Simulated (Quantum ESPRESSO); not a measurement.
# Bands by layer and vacuum level of monolayer SiS2, strain +1 %, part 4 of 5

How far below the vacuum do the levels of monolayer SiS2, strain +1 % lie, and where along the normal do they sit?

Quantum ESPRESSO 7.5; DFT, PBEsol, plane waves, ultrasoft GBRV pseudopotentials, scalar-relativistic.

So far, gap on the k-mesh (eV): step 2 (relaxation) 3.37; step 3 (self-consistent run) 3.37.

## (5) Projected DOS and spectra (continued)

The intensity has structure finer than the step of the table below, so its rows give means over 1 eV, whole bins alone (the curve runs from -14.4 to 1.39 eV). Peaks (eV: height): S K-beta -0.5: 99.8; S K-beta, E along x -3.5: 57.6, -1.5: 78.0; S K-beta, E along y -0.4: 128; S K-beta, E along z -1.5: 120; S L2,3 -11.7: 99.6, -5.4: 17.8.

Shapes are the site's partial DOS without matrix elements, which overweights lines from ligand s bands. The intensity by emission energy less the core level's binding energy, zero at the valence-band maximum; means over each step; 7 of 10 lines; values in % of the unpolarised maximum:

```csv
emission energy less the core level's binding energy (eV),S K-beta,"S K-beta, E along x","S K-beta, E along y","S K-beta, E along z","S L2,3",Si K-beta,"Si K-beta, E along x"
-13,1.93,1.99,1.50,2.32,32.4,25.2,32.1
-12,1.71,1.80,1.47,1.87,76.2,54.2,58.7
-11,1.27,1.31,1.17,1.34,37.8,31.6,29.8
-10,1.29,1.36,1.37,1.14,6.02,8.48,8.34
-9,2.05,2.19,2.44,1.51,2.55,4.67,4.78
-8,5.37,5.85,7.39,2.87,2.27,5.51,5.90
-7,11.2,12.6,15.0,5.96,5.64,9.97,11.2
-6,14.6,16.1,14.7,12.8,9.59,14.5,16.0
-5,21.6,22.1,17.4,25.2,11.6,33.6,34.5
-4,39.7,45.7,36.5,37.0,8.08,91.5,89.5
-3,42.9,52.3,39.1,37.1,4.67,70.3,55.3
-2,70.5,68.9,57.7,85.1,8.65,50.3,43.0
-1,88.4,72.0,89.6,103,3.41,22.8,21.1
0,64.9,52.1,82.2,60.3,0.965,9.07,9.04
```

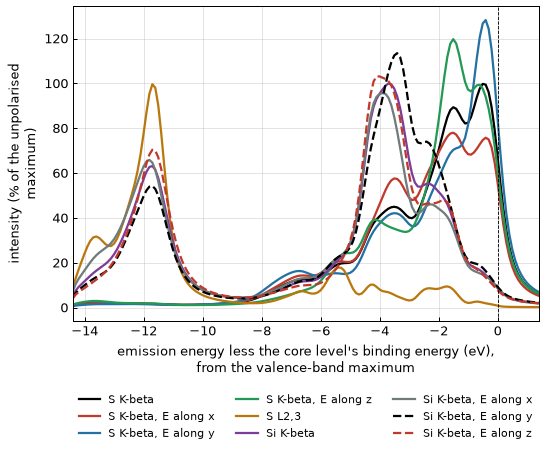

Intensity, plotted against emission energy less the core level's binding energy.

The broadened DOS, unweighted empty DOS has structure finer than the step of the table below, so its rows give means over 0.5 eV, whole bins alone (the curve runs from -0.955 to 5.74 eV). Peaks (eV: height): 4.04: 9.60, 5.24: 10.1.

The broadened DOS, unweighted empty DOS by E, zero at the valence-band maximum; means over each step:

```csv
E (eV),"broadened DOS, unweighted empty DOS (states/eV/cell)"
2.0,0
2.5,0.00278
3.0,0.436
3.5,4.08
4.0,8.81
4.5,6.91
5.0,8.29
```

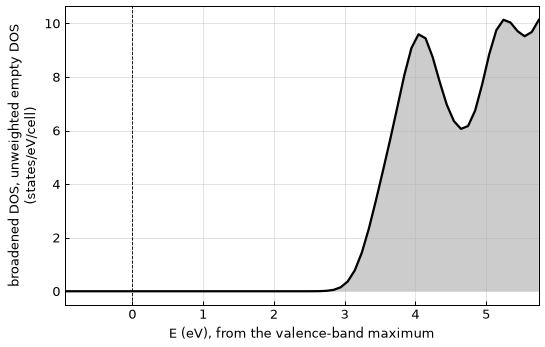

Broadened DOS, unweighted empty DOS against E.

The spectra weight each projected shell by its atomic cross section (Dirac–Hartree–Slater) and angular factor, for linear light with the analyser at 10° from the polarisation. Broadening, on top of any smearing of the DOS itself: a Gaussian of 0.1 eV and a Lorentzian of 0.05 eV plus 0.05 times the binding energy (full widths). Each atom is damped by exp[−depth/(λ cos θ)], θ = 45° from the normal, λ from the universal curve. Curves are cut 10 eV under the photon energy, above any shell that the free atom's threshold puts out of reach, or at the lower edge of the window: 10.5 eV at 21.2 eV, 14.4 eV at 100 eV, 14.4 eV at 1486.7 eV and 14.4 eV at 8047.8 eV. Dipole terms alone, which is rough above 3 keV; no background, satellites or final-state effects.

How the area divides among the shells (%):

```csv
shell,21.2 eV,100 eV,1486.7 eV,8047.8 eV
S 3p,97.8,62.5,29.8,6.0
Si 3s,0.8,4.6,9.5,11.6
S 3s,0.0,24.9,58.4,81.9
Si 3p,1.4,8.0,2.3,0.4
```

Cross sections used, in Mb an electron:

```csv
shell,21.2 eV,100 eV,1486.7 eV,8047.8 eV
S 3p,1.1,0.13,2.5e-4,8.4e-7
Si 3s,0.13,0.076,5.3e-4,7.1e-6
S 3s,-,0.12,9.8e-4,1.5e-5
Si 3p,0.15,0.070,8.8e-5,2.4e-7
```

## (6) Bands by layer

The bands are solved at chosen points on the fixed potential, and their plane-wave coefficients give each state's share by layer.

File bands.in:

```
&control
  calculation = 'bands'
  prefix = 'pes'
  outdir = './tmp'
  pseudo_dir = './pp'
  verbosity = 'high'
/
&system
  ibrav = 0
  nat = 12
  ntyp = 2
  ecutwfc = 40.0
  ecutrho = 200.0
  occupations = 'smearing'
  nbnd = 49
  smearing = 'fd'
  degauss = 0.00147
/
&electrons
  conv_thr = 7.2e-08
  mixing_beta = 0.3
  electron_maxstep = 120
  mixing_mode = 'local-TF'
  diago_full_acc = .true.
/
ATOMIC_SPECIES
S 32.0600 s_pbesol_v1.4.uspp.F.UPF
Si 28.0850 si_pbesol_v1.uspp.F.UPF
CELL_PARAMETERS angstrom
 8.026324940 0.000000000 0.000000000
 0.000000000 5.938364800 0.000000000
 0.000000000 0.000000000 18.019171730
ATOMIC_POSITIONS crystal
S 0.352371280 0.650448750 0.582406970
S 0.147628720 0.150448750 0.582406970
S 0.898922600 0.693357300 0.577570650
S 0.601077400 0.193357300 0.577570650
Si 0.136253750 0.813370330 0.539202560
Si 0.363746250 0.313370330 0.539202560
Si 0.636252810 0.155225980 0.460797620
Si 0.863747190 0.655225980 0.460797620
S 0.398925480 0.275253120 0.422429150
S 0.101074520 0.775253120 0.422429150
S 0.852370500 0.318150710 0.417593050
S 0.647629500 0.818150710 0.417593050
K_POINTS crystal
36
 0.50000000 0.00000000 0.00000000 1
 0.43750000 0.00000000 0.00000000 1
 0.37500000 0.00000000 0.00000000 1
 0.31250000 0.00000000 0.00000000 1
 0.25000000 0.00000000 0.00000000 1
 0.18750000 0.00000000 0.00000000 1
 ! [... 28 more points ...]
 0.50000000 0.10000000 0.00000000 1
 0.50000000 0.05000000 0.00000000 1
```

The run is started by

```sh
$ OMP_NUM_THREADS=1 mpirun -n 4 pw.x -nk 4 -in bands.in > bands.out
```

The log of the run:

```text
[banner, memory and clock lines left out]
Program PWSCF v.7.5 starts

          URL

     Atomic positions and unit cell read from directory:
     ./tmp/pes.save/

     Message from routine setup:
     using ibrav=0 with symmetry is DISCOURAGED, use correct ibrav instead

     G-vector sticks info

     bravais-lattice index     =            0
     lattice parameter (alat)  =      15.1676  a.u.
     unit-cell volume          =    5795.8220 (a.u.)^3
     number of atoms/cell      =           12
     number of atomic types    =            2
     number of electrons       =        64.00
     number of Kohn-Sham states=           49
     kinetic-energy cutoff     =      40.0000  Ry
     charge density cutoff     =     200.0000  Ry
     Exchange-correlation= SLA  PW   PSX  PSC
                           (   1   4  10   8   0   0   0)

     celldm(1)=  15.167556  celldm(2)=   0.000000  celldm(3)=   0.000000
     celldm(4)=   0.000000  celldm(5)=   0.000000  celldm(6)=   0.000000

     crystal axes: (cart. coord. in units of alat)
               a(1) = (   1.000000   0.000000   0.000000 )
               a(2) = (   0.000000   0.739861   0.000000 )
               a(3) = (   0.000000   0.000000   2.245009 )

     reciprocal axes: (cart. coord. in units 2 pi/alat)
               b(1) = (  1.000000  0.000000  0.000000 )
               b(2) = (  0.000000  1.351605  0.000000 )
               b(3) = (  0.000000  0.000000  0.445433 )

     PseudoPot. # 1 for S  read from file:
     ./pp/s_pbesol_v1.4.uspp.F.UPF
     Pseudo is Ultrasoft + core correction, Zval =  6.0
     Generated by new atomic code, or converted to UPF format
     Using radial grid of  907 points,  6 beta functions with:
                l(1) =   0
                l(2) =   0
                l(3) =   1
                l(4) =   1
                l(5) =   2
                l(6) =   2
     Q(r) pseudized with  8 coefficients,  rinner =    1.300   1.300   1.300
                                                       1.300   1.300

     PseudoPot. # 2 for Si read from file:
     ./pp/si_pbesol_v1.uspp.F.UPF
     Pseudo is Ultrasoft + core correction, Zval =  4.0
     Generated by new atomic code, or converted to UPF format
     Using radial grid of  899 points,  6 beta functions with:
                l(1) =   0
                l(2) =   0
                l(3) =   1
                l(4) =   1
                l(5) =   2
                l(6) =   2
     Q(r) pseudized with  8 coefficients,  rinner =    0.900   0.900   0.900
                                                       0.900   0.900

     atomic species   valence    mass     pseudopotential
     S                 6.00    32.06000     S ( 1.00)
     Si                4.00    28.08500     Si( 1.00)

      2 Sym. Ops. (no inversion) found ( 1 have fractional translation)

                                    s                        frac. trans.

      isym =  1     identity

 cryst.   s( 1) = (     1          0          0      )
                  (     0          1          0      )
                  (     0          0          1      )

 cart.    s( 1) = (  1.0000000  0.0000000  0.0000000 )
                  (  0.0000000  1.0000000  0.0000000 )
                  (  0.0000000  0.0000000  1.0000000 )

      isym =  2     inv. 180 deg rotation - cart. axis [1,0,0]

 cryst.   s( 2) = (    -1          0          0      )    f =( -0.5000000 )
                  (     0          1          0      )       ( -0.5000000 )
                  (     0          0          1      )       (  0.0000000 )

 cart.    s( 2) = ( -1.0000000  0.0000000  0.0000000 )    f =( -0.5000000 )
                  (  0.0000000  1.0000000  0.0000000 )       ( -0.3699305 )
                  (  0.0000000  0.0000000  1.0000000 )       (  0.0000000 )

   Cartesian axes

     site n.     atom                  positions (alat units)
         1        S      tau(   1) = (   0.3523713   0.4812417   1.3075089  )
         2        S      tau(   2) = (   0.1476287   0.1113112   1.3075089  )
         3        S      tau(   3) = (   0.8989226   0.5129880   1.2966513  )
         4        S      tau(   4) = (   0.6010774   0.1430575   1.2966513  )
         5        Si     tau(   5) = (   0.1362538   0.6017810   1.2105146  )
         6        Si     tau(   6) = (   0.3637462   0.2318505   1.2105146  )
         7        Si     tau(   7) = (   0.6362528   0.1148456   1.0344948  )
         8        Si     tau(   8) = (   0.8637472   0.4847761   1.0344948  )
         9        S      tau(   9) = (   0.3989255   0.2036490   0.9483572  )
        10        S      tau(  10) = (   0.1010745   0.5735795   0.9483572  )
        11        S      tau(  11) = (   0.8523705   0.2353873   0.9375002  )
        12        S      tau(  12) = (   0.6476295   0.6053178   0.9375002  )

   Crystallographic axes

     site n.     atom                  positions (cryst. coord.)
         1        S      tau(   1) = (  0.3523713  0.6504487  0.5824070  )
         2        S      tau(   2) = (  0.1476287  0.1504487  0.5824070  )
         3        S      tau(   3) = (  0.8989226  0.6933573  0.5775706  )
         4        S      tau(   4) = (  0.6010774  0.1933573  0.5775706  )
         5        Si     tau(   5) = (  0.1362537  0.8133703  0.5392026  )
         6        Si     tau(   6) = (  0.3637462  0.3133703  0.5392026  )
         7        Si     tau(   7) = (  0.6362528  0.1552260  0.4607976  )
         8        Si     tau(   8) = (  0.8637472  0.6552260  0.4607976  )
         9        S      tau(   9) = (  0.3989255  0.2752531  0.4224291  )
        10        S      tau(  10) = (  0.1010745  0.7752531  0.4224291  )
        11        S      tau(  11) = (  0.8523705  0.3181507  0.4175930  )
        12        S      tau(  12) = (  0.6476295  0.8181507  0.4175930  )

     number of k points=    36  Fermi-Dirac smearing, width (Ry)=  0.0015
                       cart. coord. in units 2pi/alat
        k(    1) = (   0.5000000   0.0000000   0.0000000), wk =   0.0555556
        k(    2) = (   0.4375000   0.0000000   0.0000000), wk =   0.0555556
        k(    3) = (   0.3750000   0.0000000   0.0000000), wk =   0.0555556
        k(    4) = (   0.3125000   0.0000000   0.0000000), wk =   0.0555556
        k(    5) = (   0.2500000   0.0000000   0.0000000), wk =   0.0555556
        k(    6) = (   0.1875000   0.0000000   0.0000000), wk =   0.0555556
        k(    7) = (   0.1250000   0.0000000   0.0000000), wk =   0.0555556
        k(    8) = (   0.0625000   0.0000000   0.0000000), wk =   0.0555556
        k(    9) = (   0.0000000   0.0000000   0.0000000), wk =   0.0555556
        k(   10) = (   0.0000000   0.0675803   0.0000000), wk =   0.0555556
        k(   11) = (   0.0000000   0.1351605   0.0000000), wk =   0.0555556
        k(   12) = (   0.0000000   0.2027408   0.0000000), wk =   0.0555556
        k(   13) = (   0.0000000   0.2703210   0.0000000), wk =   0.0555556
        k(   14) = (   0.0000000   0.3379013   0.0000000), wk =   0.0555556
        k(   15) = (   0.0000000   0.4054816   0.0000000), wk =   0.0555556
        k(   16) = (   0.0000000   0.4730618   0.0000000), wk =   0.0555556
[...]
cryst. coord.
[...]
k(   29) = (   0.5000000   0.4000000   0.0000000), wk =   0.0555556
        k(   30) = (   0.5000000   0.3500000   0.0000000), wk =   0.0555556
        k(   31) = (   0.5000000   0.3000000   0.0000000), wk =   0.0555556
        k(   32) = (   0.5000000   0.2500000   0.0000000), wk =   0.0555556
        k(   33) = (   0.5000000   0.2000000   0.0000000), wk =   0.0555556
        k(   34) = (   0.5000000   0.1500000   0.0000000), wk =   0.0555556
        k(   35) = (   0.5000000   0.1000000   0.0000000), wk =   0.0555556
        k(   36) = (   0.5000000   0.0500000   0.0000000), wk =   0.0555556

     Dense  grid:   276807 G-vectors     FFT dimensions: (  72,  54, 160)

     Smooth grid:   198073 G-vectors     FFT dimensions: (  64,  48, 144)

     Dynamical RAM for                 wfc:      18.51 MB

     Dynamical RAM for     wfc (w. buffer):      18.51 MB

     Dynamical RAM for           str. fact:       8.45 MB

     Dynamical RAM for           local pot:       0.00 MB

     Dynamical RAM for          nlocal pot:      81.61 MB

     Dynamical RAM for                qrad:       2.27 MB

     Dynamical RAM for          rho,v,vnew:      26.91 MB

     Dynamical RAM for           G-vectors:      17.35 MB

     Dynamical RAM for          h,s,v(r/c):       0.44 MB

     Dynamical RAM for          <psi|beta>:       0.16 MB

     Dynamical RAM for                 psi:      37.03 MB

     Dynamical RAM for                hpsi:      37.03 MB

     Dynamical RAM for                spsi:      37.03 MB

     Dynamical RAM for      wfcinit/wfcrot:      37.08 MB

     Dynamical RAM for           addusdens:     208.02 MB

     The potential is recalculated from file :
     ./tmp/pes.save/charge-density

     negative rho (up, down):  1.764E-03 0.000E+00
     Starting wfcs are   48 randomized atomic wfcs +    1 random wfcs

     Band Structure Calculation
     Davidson diagonalization with overlap

     Computing kpt #:     1  of     9 on this pool

     Computing kpt #:     2  of     9 on this pool

     Computing kpt #:     3  of     9 on this pool

     Computing kpt #:     4  of     9 on this pool

     Computing kpt #:     5  of     9 on this pool

     Computing kpt #:     6  of     9 on this pool

     Computing kpt #:     7  of     9 on this pool

     Computing kpt #:     8  of     9 on this pool

     Computing kpt #:     9  of     9 on this pool

     ethr =  1.12E-10,  avg # of iterations = 84.0

     End of band structure calculation

          k = 0.5000 0.0000 0.0000 ( 24758 PWs)   bands (ev):

   -17.2964 -17.2964 -15.8016 -15.8016 -15.1573 -15.1573 -14.9410 -14.9410
   -10.8374 -10.8374  -8.5631  -8.5631  -7.8756  -7.8756  -7.2181  -7.2180
    -6.8734  -6.8734  -6.1379  -6.1379  -5.1968  -5.1967  -4.8870  -4.8870
    -4.7603  -4.7603  -4.1713  -4.1713  -4.0945  -4.0945  -3.6502  -3.6502
     0.5268   0.5269   0.8511   0.8512   1.4470   1.4471   1.8833   1.8834
     2.1433   2.1433   2.5956   2.5956   2.9793   2.9793   3.1740   3.1740
     3.5037

          k = 0.4375 0.0000 0.0000 ( 24766 PWs)   bands (ev):

   -17.3556 -17.2309 -15.8912 -15.7161 -15.1639 -15.1506 -14.9602 -14.9230
   -10.9535 -10.7146  -8.5736  -8.5652  -7.8905  -7.8519  -7.3030  -7.1470
    -6.8907  -6.8664  -6.1753  -6.0734  -5.2387  -5.1513  -4.9228  -4.8713
    -4.8111  -4.6900  -4.2419  -4.1491  -4.0804  -4.0445  -3.6532  -3.6530
     0.4119   0.6469   0.8363   0.8484   1.3021   1.5595   1.8478   1.9154
     2.1347   2.1457   2.5210   2.6584   2.9300   2.9942   3.1123   3.2232
     3.4463

          k = 0.3750 0.0000 0.0000 ( 24798 PWs)   bands (ev):

   -17.4080 -17.1598 -15.9837 -15.6362 -15.1700 -15.1444 -14.9796 -14.9067
   -11.0604 -10.5878  -8.6003  -8.5757  -7.8952  -7.8216  -7.3865  -7.1118
    -6.9006  -6.8780  -6.1800  -5.9884  -5.2774  -5.1042  -4.9762  -4.8865
    -4.8305  -4.6056  -4.2984  -4.1806  -4.0003  -3.9897  -3.6618  -3.6616
[...]
3.3954

          k = 0.3125 0.0000 0.0000 ( 24772 PWs)   bands (ev):

[...]
3.3524

          k = 0.2500 0.0000 0.0000 ( 24761 PWs)   bands (ev):

[...]
3.3150

          k = 0.1875 0.0000 0.0000 ( 24753 PWs)   bands (ev):

[...]
3.2815

          k = 0.1250 0.0000 0.0000 ( 24743 PWs)   bands (ev):

[...]
3.2527

          k = 0.0625 0.0000 0.0000 ( 24765 PWs)   bands (ev):

[...]
3.2322

          k = 0.0000 0.0000 0.0000 ( 24741 PWs)   bands (ev):

[...]
3.2247

          k = 0.0000 0.0676 0.0000 ( 24755 PWs)   bands (ev):

[...]
3.2496

          k = 0.0000 0.1352 0.0000 ( 24761 PWs)   bands (ev):

[...]
3.3061

          k = 0.0000 0.2027 0.0000 ( 24753 PWs)   bands (ev):

[...]
3.3806

          k = 0.0000 0.2703 0.0000 ( 24749 PWs)   bands (ev):

[...]
3.4671

          k = 0.0000 0.3379 0.0000 ( 24767 PWs)   bands (ev):

[...]
3.5537

          k = 0.0000 0.4055 0.0000 ( 24780 PWs)   bands (ev):

[...]
3.6293

          k = 0.0000 0.4731 0.0000 ( 24784 PWs)   bands (ev):

[...]
3.6377

[...]
k = 0.5000 0.5406 0.0000 ( 24708 PWs)   bands (ev):

[...]
3.7519

          k = 0.5000 0.4731 0.0000 ( 24714 PWs)   bands (ev):

[...]
3.7333

          k = 0.5000 0.4055 0.0000 ( 24726 PWs)   bands (ev):

[...]
3.6946

          k = 0.5000 0.3379 0.0000 ( 24770 PWs)   bands (ev):

[...]
3.6280

          k = 0.5000 0.2703 0.0000 ( 24774 PWs)   bands (ev):

[...]
3.5684

          k = 0.5000 0.2027 0.0000 ( 24754 PWs)   bands (ev):

[...]
3.5405

          k = 0.5000 0.1352 0.0000 ( 24784 PWs)   bands (ev):

[...]
0.5409   0.5410   0.7411   0.7411   1.4329   1.4329   1.7919   1.7919
     2.2525   2.2525   2.6036   2.6036   2.9082   2.9082   3.2643   3.2643
     3.5244

          k = 0.5000 0.0676 0.0000 ( 24792 PWs)   bands (ev):

   -17.2927 -17.2927 -15.8032 -15.8032 -15.1601 -15.1601 -14.9461 -14.9461
   -10.8230 -10.8230  -8.5744  -8.5743  -7.8716  -7.8716  -7.2269  -7.2269
    -6.8600  -6.8600  -6.1373  -6.1373  -5.1944  -5.1943  -4.8965  -4.8965
    -4.7636  -4.7636  -4.1971  -4.1971  -4.0613  -4.0613  -3.6444  -3.6444
     0.5311   0.5311   0.8196   0.8196   1.4444   1.4444   1.8519   1.8519
     2.1810   2.1811   2.6000   2.6000   2.9526   2.9526   3.2025   3.2025
     3.5099

     XML data file, pseudopotentials, collected wavefunctions

                                        0.00s GPU  (     745 calls)
```

Wall time 6.8 min (4 MPI ranks of Intel Xeon at 2.70GHz, shared host); 27 min of CPU time.

(Part 4 of 5 ends here.)

[Logs are printed without paths, hosts, clocks, repeated set-up lines and the standing remarks that a program may print on its own settings, such as how far it seeks lower states.]

[Hosts, paths, dates, database ids (printed as entryN), source tags and the programs' standing remarks are cut or masked in the printed files.]

[Maps of the electrostatic potential energy from the unnamed code leave out the sawtooth potential of an applied field or a dipole correction, so their vacuum need not be flat; work functions include it.]
